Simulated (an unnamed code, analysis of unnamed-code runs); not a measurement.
# V_F in ScOF (P2_1/c), charge +1, part 2 of 2

One charge state (+1) of a vacancy in ScOF (P2_1/c), run in a cell of 96 host atoms with 1 F taken out.

unnamed code; plane-wave PAW DFT, PBEsol; relaxation and single points of a defect supercell at fixed charge in a uniform background.

So far: The structure; Relaxation, PBEsol.

### Step 3. Single point

Level of this step: plane-wave PAW DFT, PBEsol; single point of a charged defect supercell on the structure relaxed with PBEsol (unnamed code).

This run also reports how far each state near the gap is spread.

qp1.point/input.yaml reads:

```yaml
crystal:
  checkpoint: "../qp1.relax_smeared.run"
  host: checkpoint
total_charge: 1
basis:
  ecutwfc: 420
  xc_grid: 2
hamiltonian:
  xc: pbesol
kpoints:
  mp_grid: { grid: [1, 1, 1] }
scf:
  occupations: { method: fermi_dirac, width: 0.01 }
  max_iter: 80
output:
  forces: true
  eigenvalues: true
  charged_corrections:
    epsilon: [[3.33, 0.0, -0.09], [0.0, 4.06, 0.0], [-0.09, 0.0, 3.96]]
    static_epsilon: [[9.23, 0.0, -0.78], [0.0, 15.47, 0.0], [-0.78, 0.0, 14.34]]
    defect_position: [0.139551, 0.663631, 0.32953]
  eigenstates: { localisation: true }
  populations: true
  band_densities: [{ bands: [v1, v1] }, { bands: [c1, c1] }]
  write_density: true
  write_potential: true
  volumetric_format: npy
checkpoint:
  read: "../qp1.relax_smeared.run"
  write: "../qp1.point.run"
  compress: false
  write_wavefunctions: false
  write_every: 100000
```

On the command line:

```console
$ dft run input.yaml --threads 4 --pin off --max-ram 7536MiB --backend cpu --events-out ev --progress --plain --runs-dir out
```

Numbers of over 12 decimals in the logs are rounded to 6 here.

What it wrote:

```text
[...]
crystal.checkpoint: the structure is that of <dir>, a `relax` run, at its step 6: its result, under pbesol at a charge of 1 e; 95 atoms read, 0 with a starting moment; crystal.structure_sha256 for this input is
[...]
Crystal: 95 atoms, lattice volume = 1084.796 Å³
Basis set: ecut = 420 eV, 21205 PW (Γ), exchange–correlation on 144×160×144 points (8 copies of the dense FFT grid, shifted against one another)
Bands: 475, of which v1, the nominal top of the filled ones, is band 380 counted from 1 (379 counted from 0)
Symmetry: 1 space group operations
[...]
k-points: 1
[...]
SCF iter   1: F=—  HF=-110527.642562 eV  |F-HF|=—  |Δ(HF+E_count)|=         —  Δρ=1.62e-6  dr2=3.44e-8  ethr=1.43e-11  ⟨swp⟩=5.0  Hψ=1193  notcnv=0
[...]
SCF iter   2: F=-110527.642562 eV  HF=-110527.642562 eV  |F-HF|=1.29e-8  |Δ(HF+E_count)|=   1.58e-8  Δρ=1.04e-6  dr2=1.70e-8  ethr=4.53e-12  ⟨swp⟩=8.0  Hψ=2276  notcnv=0
SCF 1 converged in 2 iterations: F = -110527.642562 eV  dr2 = 1.70e-8
[...]
SCF converged after 2 iterations
Free energy (F): -110527.642562 eV
[...]
Internal energy: -110527.642562 eV  (E = F + TS)
E sigma→0 (E₀):  -110527.642562 eV
Fermi energy:    9.622678 eV
[...]
--- Forces (eV/Å), atoms counted from 1 ---
  atom   1  Sc    -0.00125804    -0.00265628    -0.00189552
  atom   2  Sc    -0.00005285    -0.00015138     0.00156786
  [... 3 atoms left out ...]
  atom   6  Sc     0.00211238     0.00352471    -0.00124458
  atom   7  Sc    -0.00012557    -0.00088963     0.00049105
  [... 6 atoms left out ...]
  atom  14  O     -0.00157792    -0.00202744     0.00263857
  [... 3 atoms left out ...]
  atom  18  F     -0.00181256     0.00071361    -0.00068904
  atom  19  F     -0.00151544     0.00008771     0.00054258
  atom  20  F     -0.00800331    -0.00067323    -0.00008048
  [... 1 atom left out ...]
  atom  22  F      0.00142506    -0.00191702    -0.00378913
  [... 23 atoms left out ...]
  atom  46  F      0.00007712     0.00060603    -0.00198184
  [... 2 atoms left out ...]
  atom  49  Sc     0.00253746     0.00320389     0.00030117
  [... 9 atoms left out ...]
  atom  59  O      0.00124031     0.00059847     0.00076062
  [... 36 atoms left out ...]
  max |Σ_I F_I| component: 1.41e-5 eV/Å
[...]
F Makov-Payne    = n/a  (the rows are of the electrons' constant alone; dft place-levels tells what screens the charge)
[...]
--- Band table (eV) ---
[...]
--- Löwdin populations: 95 sites ---
  site symbol       q [e]
     0     Sc      9.7674
     1     Sc      9.7674
  [... 3 atoms left out ...]
     5     Sc      9.8024
     6     Sc      9.7996
  [... 6 atoms left out ...]
    13      O      6.6779
  [... 3 atoms left out ...]
    17      F      7.4867
    18      F      7.4828
    19      F      7.4762
  [... 1 atom left out ...]
    21      F      7.4862
  [... 23 atoms left out ...]
    45      F      7.4833
  [... 2 atoms left out ...]
    48     Sc      9.7990
  [... 9 atoms left out ...]
    58      O      6.7034
  [... 36 atoms left out ...]
  spilling = 0.002819 (of n_electrons = 760.000000)
--- Band densities, each state counted as filled ---
  window                                       electrons  max residual (eV)  cut levels
  bands: [v1, v1]                               2.000000             1.2e-9           0
  bands: [c1, c1]                               2.000000             6.6e-5           0
```

It took 5.7 s on 4 threads of Intel Xeon 6975P-C (Granite Rapids), shared host; peak memory 1.7 GiB.

From eigenstates.tsv, first k-point; energies on the run's zero. The participation number counts the atoms that a state is spread over, of 95; bands count from 0.

```
spin  band  energy (eV)  occupation  participation  largest share on  share
both   374        7.273        2.00           27.4               O13   0.06
both   375        7.287        2.00           27.5               O60   0.08
both   376        7.316        2.00           28.3               O56   0.08
both   377        7.335        2.00           28.5               O12   0.08
both   378        7.351        2.00           20.7               O86   0.10
both   379        7.396        2.00           27.0               O58   0.07
both   380       11.849        0.00           11.0               Sc6   0.22
both   381       11.990        0.00           35.8              Sc53   0.06
both   382       12.005        0.00           26.6               Sc6   0.08
both   383       12.028        0.00           37.9              Sc55   0.06
both   384       12.047        0.00           38.5              Sc54   0.05
```

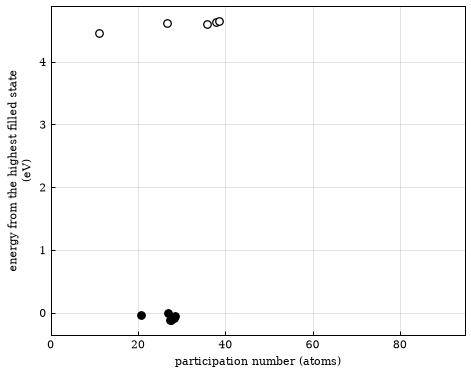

States next to the filling edge at the first k-point: energy against spread. Filled marks are occupied, open marks empty.

Under PBEsol at the zone centre alone, the highest filled state is spread over 27 of 95 atoms, and the lowest empty one, 4.45 eV above it, is spread over 11 of 95 atoms.

Löwdin populations of the atoms near the centre, and their excess over far atoms of the same element, which can also hold differences between inequivalent host sites (the log counts sites from 0):

```
atom  distance from the centre (Å)  electrons  excess
 O59                          2.27      6.703   0.036
 Sc6                          2.29      9.802   0.033
 Sc7                          2.34      9.800   0.030
 F20                          2.37      7.476   0.002
Sc49                          2.38      9.799   0.029
 F46                          2.50      7.483   0.009
 F19                          2.61      7.483   0.009
 F18                          2.63      7.487   0.013
```

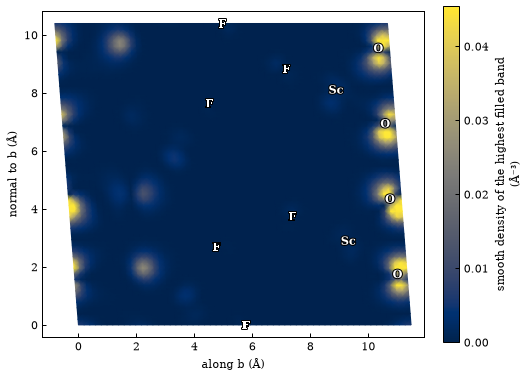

Smooth density of the highest filled band in the bc plane at fractional x = 0.140, through the centre, with atoms of Sc and O and F within 0.45 Å of it.

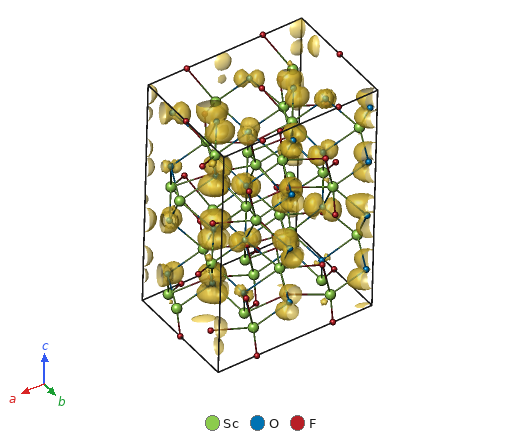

Surface of smooth density of the highest filled band = 0.0093 Å⁻³, which holds about 70 % of the integral of its size. Bonds to atoms that aren't drawn are left out.

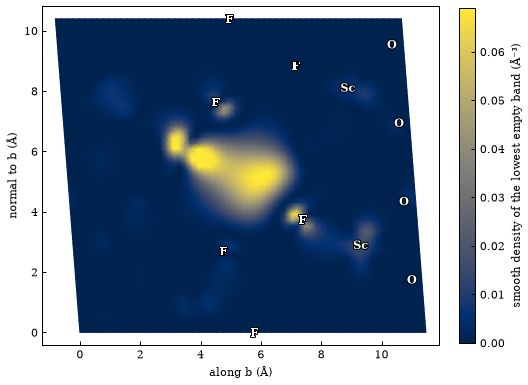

Smooth density of the lowest empty band in the bc plane at fractional x = 0.140, through the centre, with atoms of Sc and O and F within 0.45 Å of it.

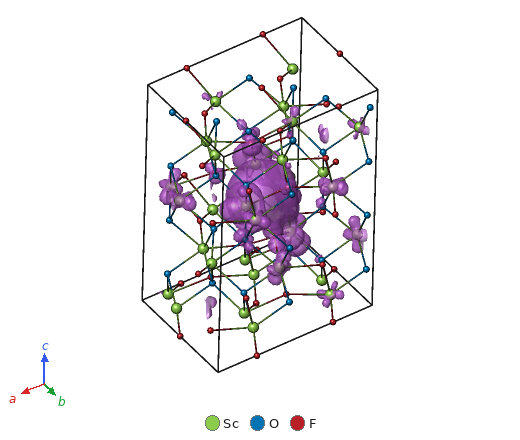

Surface of smooth density of the lowest empty band = 0.0087 Å⁻³, which holds about 70 % of the integral of its size. Bonds to atoms that aren't drawn are left out.

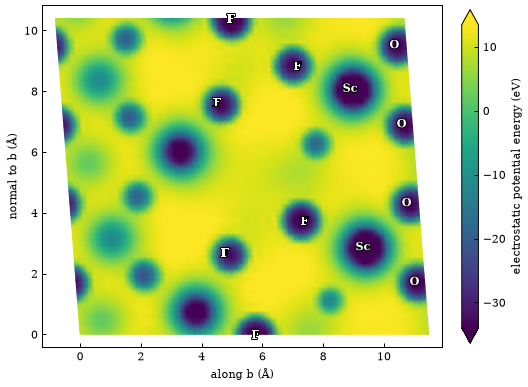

Electrostatic potential energy in the bc plane at fractional x = 0.140, through the centre, with atoms of Sc and O and F within 0.45 Å of it. With pseudopotentials it is smooth inside the atoms' cores, unlike the true potential.

From the caveats of place-levels on the PBEsol run of this state at the zone centre alone, each cut to its opening words:

- charge +1: it parts from the run at its places by a charge that spreads by about 1.9 Å along one vector (1.6 Å or more is wide), by its potential at epsilon [[3.33, 0, [...]
- charge +1: its only k-point is the zone centre, where a defect's energies can be off by tenths of an eV or more
- charge +1: its displacements don't fall off away from the defect: farther atoms stand 0.021 Å off the host's places

### Step 4. Summary of results

- charge: +1
- total moment: none, the run has no spin polarisation
- energy gained in the first finished relaxation of this state as set up: 4.86 eV, from the randomly displaced start
- largest displacement from the ideal sites: 0.27 Å
- atoms nearest to the centre: O 2.27, Sc 2.29, Sc 2.34, F 2.37, Sc 2.38, F 2.50 Å
- highest filled state at the first k-point: spread over 27 of 95 atoms
- lowest empty state at the first k-point: 4.45 eV above it, spread over 11 of 95 atoms

**Reading.** At charge +1 the cell relaxes by 4.86 eV from its start (a figure that depends in part on that start) in its first finished relaxation; after the last one (PBEsol) atoms stand up to 0.27 Å from the ideal sites; at the first k-point the highest filled state is spread over 27 of 95 atoms and the lowest empty one lies 4.45 eV above it. place-levels (PBEsol) holds charge +1 at 0 μB, and puts (+1/0) at 3.76 eV above the valence top, with a gap of 4.55 eV. The energy fell by 4.862 eV from the randomly displaced start; against the sites as typed, O59 ends farthest off, by 0.27 Å, once the mean shift is taken out. Against a neutral run at the same places, place-levels reads the difference in charge as wide (1.93 Å where it is widest against the cell, wide from 1.58 Å); the carrier so read can be that of either run. What this leaves open: sampling at the zone centre alone can move energies of charged and open-shell states by tenths of an eV or more in cells of this size; PBEsol makes the gap too small and tends to spread out bound carriers.

[Logs are printed without paths, hosts, clocks, repeated set-up lines and the standing remarks that a program may print on its own settings, such as how far it seeks lower states.]

[Hosts, paths, dates, database ids (printed as entryN), source tags and the programs' standing remarks are cut or masked in the printed files.]

[A defect's name tells the site on which it was built; relaxed atoms can leave that site.]

[For some hosts the program warned that the k-mesh of the response run may be too coarse for force constants and the static dielectric constant; such warnings are not shown here.]
